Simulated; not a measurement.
# H_i (bond centre, by P) (+1) in a 54-atom cell of BP (F-43m), part 2 of 2

One charge state (+1) of a hydrogen interstitial in BP (F-43m), run in a cell of 54 host atoms with 1 H put in.

Plane-wave PAW DFT, r2SCAN; relaxation and single points of a defect supercell at fixed charge in a uniform background.

So far: The starting structure; Geometry, r2SCAN.

### 3. Single point on the relaxed structure

Level of this step: plane-wave PAW DFT, r2SCAN; single point of a charged defect supercell on the structure relaxed with r2SCAN; PAW set soft_1.

This run also reports how far each state near the gap is spread.

The input, qp1.point/input.yaml:

```yaml
crystal:
  checkpoint: "../qp1.relax.run"
  host: checkpoint
total_charge: 1
basis:
  ecutwfc: 500
  xc_grid: 2
hamiltonian:
  xc: r2scan
  pseudopotentials: { kind: paw, paw: { folder: soft_1 } }
kpoints:
  mp_grid: { grid: [2, 2, 2], shift: [0.5, 0.5, 0.5] }
scf:
  occupations: { method: fixed }
  max_iter: 100
output:
  forces: true
  eigenvalues: true
  charged_corrections:
    epsilon: 9.31
    static_epsilon: 9.42
    defect_position: [0.291667, 0.625, 0.625]
  eigenstates: { localisation: true }
  populations: true
  band_densities: [{ bands: [v1, v1] }, { bands: [c1, c1] }]
  write_density: true
  write_potential: true
  volumetric_format: npy
checkpoint:
  read: "../qp1.relax.run"
  write: "../qp1.point.run"
  compress: false
  write_wavefunctions: false
  write_every: 100000
```

The run is started by

```sh
> dft run input.yaml --threads 4 --pin off --max-ram 7536MiB --backend cpu --events-out ev --progress --plain --runs-dir out
```

Numbers of over 12 decimals in the logs are rounded to 6 here.

What it wrote:

```text
[...]
crystal.checkpoint: the structure is that of <dir>, a `relax` run, at its step 14: its result, under r2scan at a charge of 1 e; 55 atoms read, 0 with a starting moment; crystal.structure_sha256 for this input is
[...]
Crystal: 55 atoms, lattice volume = 630.129 Å³
Basis set: ecut = 500 eV, 16049 PW (Γ), exchange–correlation on 144×144×144 points (8 copies of the dense FFT grid, shifted against one another)
Bands: 163, of which v1, the nominal top of the filled ones, is band 108 counted from 1 (107 counted from 0)
Symmetry: 1 space group operations
[...]
k-points: 4 of 8 (time reversal used)
[...]
SCF iter   1: F=—  HF=-24773.971776 eV  |F-HF|=—  |Δ(HF+E_count)|=         —  Δρ=1.81e-6  dr2=1.24e-8  dr2_τ=5.29e-10  ethr=1.82e-11  ⟨swp⟩=3.0  Hψ=1527  notcnv=0
[...]
SCF iter   2: F=-24773.971776 eV  HF=-24773.971776 eV  |F-HF|=6.24e-9  |Δ(HF+E_count)|=   1.05e-8  Δρ=1.13e-6  dr2=5.04e-9  dr2_τ=1.94e-10  ethr=5.74e-12  ⟨swp⟩=8.0  Hψ=3149  notcnv=0
SCF 1 converged in 2 iterations: F = -24773.971776 eV  dr2 = 5.04e-9
[...]
SCF converged after 2 iterations
Free energy (F): -24773.971776 eV
[...]
Internal energy: -24773.971776 eV  (E = F + TS)
E sigma→0 (E₀):  -24773.971776 eV
Fermi energy:    8.985431 eV
[...]
--- Forces (eV/Å), atoms counted from 1 ---
  atom   1  B     -0.00054200    -0.00075571    -0.00050991
  atom   2  P     -0.00146250    -0.00085238     0.00010612
  [... 7 atoms left out ...]
  atom  10  P      0.00066151     0.00150053    -0.00147976
  [... 1 atom left out ...]
  atom  12  P     -0.00205741    -0.00332231    -0.00120138
  [... 3 atoms left out ...]
  atom  16  P     -0.00218029     0.00050397    -0.00171268
  atom  17  B      0.00200521     0.00014562     0.00064790
  [... 10 atoms left out ...]
  atom  28  P     -0.00147557     0.00045970     0.00172213
  atom  29  B      0.00109570     0.00118301     0.00198735
  [... 3 atoms left out ...]
  atom  33  B      0.00044001     0.00200082     0.00132767
  [... 1 atom left out ...]
  atom  35  B     -0.01511424    -0.00529905    -0.00404643
  [... 11 atoms left out ...]
  atom  47  B      0.00130435    -0.00048086    -0.00004312
  [... 7 atoms left out ...]
  atom  55  H      0.01556291     0.00484437     0.00340781
  max |Σ_I F_I| component: 7.23e-3 eV/Å
--- Charged-cell corrections in eV (Makov–Payne, q = +1.000 e, ε = 9.310 of the electrons, 9.420 with the ions) ---
[...]
E_corr1          = +0.260537  (monopole, q²α_M/2εL)
  F Makov-Payne    = n/a  (the rows are of the electrons' constant alone; dft place-levels tells what screens the charge)
[...]
--- Band table (eV) ---
[...]
[... further k-points left out ...]
--- Löwdin populations: 55 sites ---
  site symbol       q [e]
     0      B      3.6259
     1      P      4.2860
  [... 7 atoms left out ...]
     9      P      4.1592
  [... 1 atom left out ...]
    11      P      4.2818
  [... 3 atoms left out ...]
    15      P      4.2818
    16      B      3.6383
  [... 10 atoms left out ...]
    27      P      4.2642
    28      B      3.6403
  [... 3 atoms left out ...]
    32      B      3.6396
  [... 1 atom left out ...]
    34      B      3.4655
  [... 11 atoms left out ...]
    46      B      3.6272
  [... 7 atoms left out ...]
    54      H      0.9165
  spilling = 0.008291 (of n_electrons = 216.000000)
--- Band densities, each state counted as filled ---
  window                                       electrons  max residual (eV)  cut levels
  bands: [v1, v1]                               2.000000             1.6e-9           0
  bands: [c1, c1]                               2.000000             2.1e-5           0
```

It took 19 s on 4 threads of Intel Xeon Platinum 8259CL at 2.50GHz (Skylake/Cascade Lake), shared host; peak memory 2.7 GiB.

From eigenstates.tsv, first k-point; energies on the run's zero. The participation number counts the atoms that a state is spread over, of 55; bands count from 0.

| spin | band | energy (eV) | occupation | participation | largest share on | share |
| --- | --- | --- | --- | --- | --- | --- |
| both | 102 | 7.718 | 2.00 | 46.8 | B51 | 0.03 |
| both | 103 | 8.034 | 2.00 | 52.9 | B45 | 0.03 |
| both | 104 | 8.036 | 2.00 | 53.0 | B3 | 0.03 |
| both | 105 | 8.215 | 2.00 | 52.5 | B9 | 0.03 |
| both | 106 | 8.983 | 2.00 | 52.8 | B1 | 0.02 |
| both | 107 | 8.985 | 2.00 | 52.7 | B27 | 0.02 |
| both | 108 | 10.412 | 0.00 | 14.8 | P10 | 0.20 |
| both | 109 | 11.050 | 0.00 | 53.8 | P10 | 0.03 |
| both | 110 | 11.081 | 0.00 | 53.9 | P10 | 0.02 |
| both | 111 | 11.112 | 0.00 | 43.7 | B35 | 0.07 |
| both | 112 | 11.408 | 0.00 | 51.9 | B17 | 0.03 |

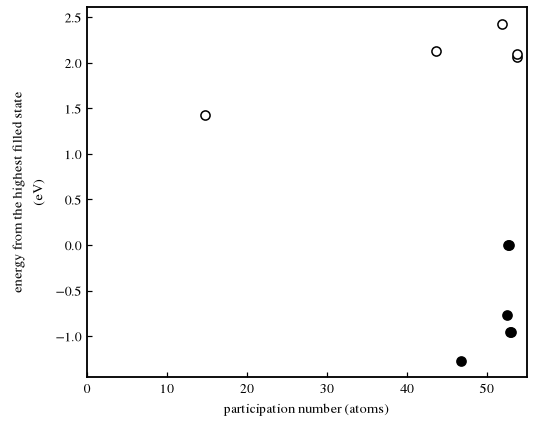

States next to the filling edge at the first k-point: energy against spread. Filled marks are occupied, open marks empty.

Under r2SCAN at the first k-point of a 2×2×2 shifted mesh, the highest filled state is spread over 53 of 55 atoms, and the lowest empty one, 1.43 eV above it, is spread over 15 of 55 atoms.

Valence electrons by atom (Löwdin), nearest atoms first, with the excess over far atoms of the same element, which can also hold differences between inequivalent host sites (the log counts sites from 0):

```
atom  distance from the centre (Å)  electrons  excess
 H55                          0.53      0.916       -
 B35                          1.26      3.466  -0.160
 P10                          1.28      4.159  -0.124
 P12                          2.50      4.282  -0.002
 B17                          2.50      3.638   0.013
 P16                          2.51      4.282  -0.002
 B29                          2.53      3.640   0.015
 B33                          2.54      3.640   0.014
```

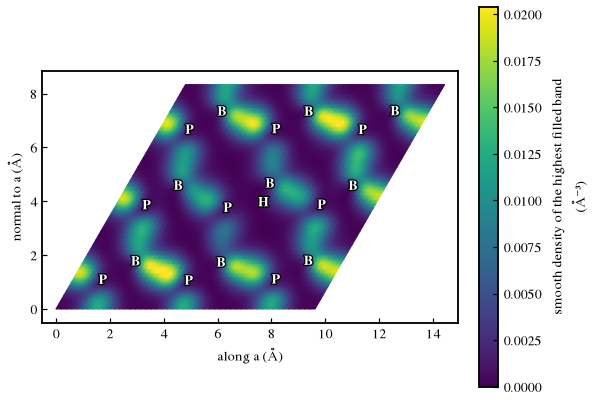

Smooth density of the highest filled band in the ac plane at fractional y = 0.625, through the centre, with atoms of P and B and H within 0.45 Å of it.

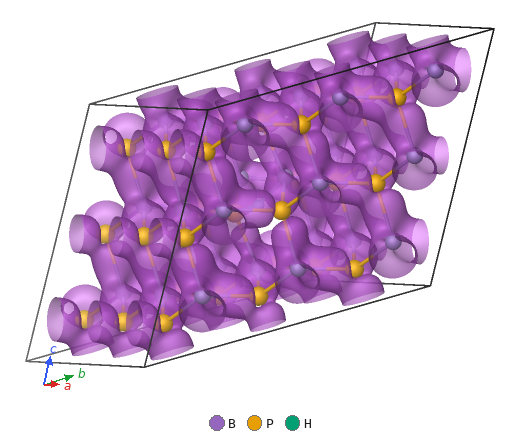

Surface of smooth density of the highest filled band = 0.0047 Å⁻³, which holds about 70 % of the integral of its size.

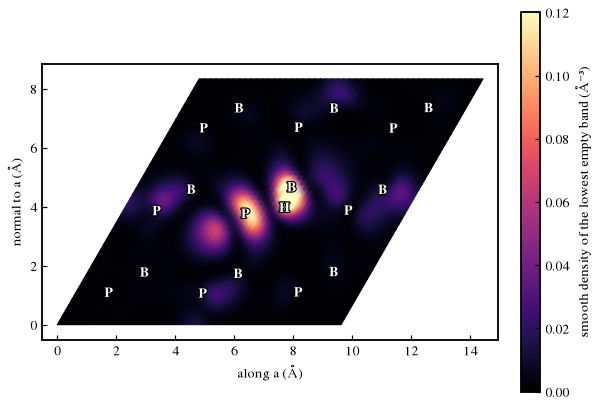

Smooth density of the lowest empty band in the ac plane at fractional y = 0.625, through the centre, with atoms of P and B and H within 0.45 Å of it.

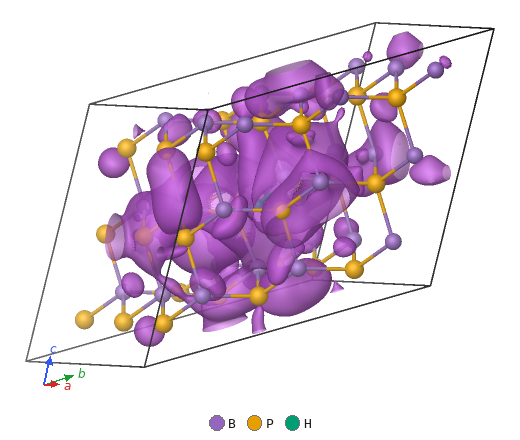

Surface of smooth density of the lowest empty band = 0.0033 Å⁻³, which holds about 70 % of the integral of its size.

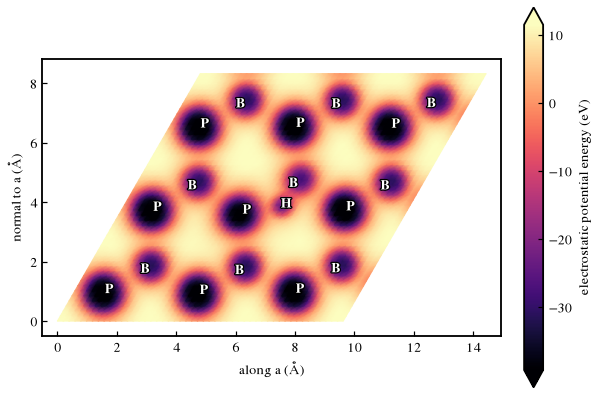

Electrostatic potential energy in the ac plane at fractional y = 0.625, through the centre, with atoms of P and B and H within 0.45 Å of it. With pseudopotentials it is smooth inside the atoms' cores, unlike the true potential.

### 4. What came out

```
charge                                                                 : +1
total moment                                                           : none, the run has no spin polarisation
energy gained in the first finished relaxation of this state as set up : 7.38 eV, from the start as set up
largest displacement from the places given at the start                : 0.53 Å
neighbours of H55                                                      : B 1.28, P 1.48, P 2.12, B 2.45, B 2.47, P 2.69, P 2.70 Å
correction by place-levels, image charge and alignment (r2SCAN)        : 0.28 eV
highest filled state at the first k-point                              : spread over 53 of 55 atoms
lowest empty state at the first k-point                                : 1.43 eV above it, spread over 15 of 55 atoms
```

In words: At charge +1 the cell relaxes by 7.38 eV from its start (a figure that depends in part on that start) in its first finished relaxation; after the last one (r2SCAN) atoms stand up to 0.53 Å from the places given at the start; at the first k-point the highest filled state is spread over 53 of 55 atoms and the lowest empty one lies 1.43 eV above it. place-levels (r2SCAN) holds charge +1 at 0 μB, and puts (+1/0) at 0.71 eV above the valence top, with a gap of 1.41 eV. The energy fell by 7.384 eV from the randomly displaced start; against the sites as typed, H55 ends farthest off, by 0.53 Å, once the mean shift is taken out. Against a neutral run at the same places, place-levels reads the difference in charge as narrow (1.36 Å where it is widest against the cell, wide from 1.36 Å); the carrier so read can be that of either run. What this leaves open: r2SCAN makes the gap too small and tends to spread out bound carriers.

[Logs are printed without paths, hosts, clocks, repeated set-up lines and the standing remarks that a program may print on its own settings, such as how far it seeks lower states.]

[Hosts, paths, dates, database ids (printed as entryN), source tags and the programs' standing remarks are cut or masked in the printed files.]

[A defect's name tells the site on which it was built; relaxed atoms can leave that site.]

[For some hosts the program warned that the k-mesh of the response run may be too coarse for force constants and the static dielectric constant; such warnings are not shown here.]
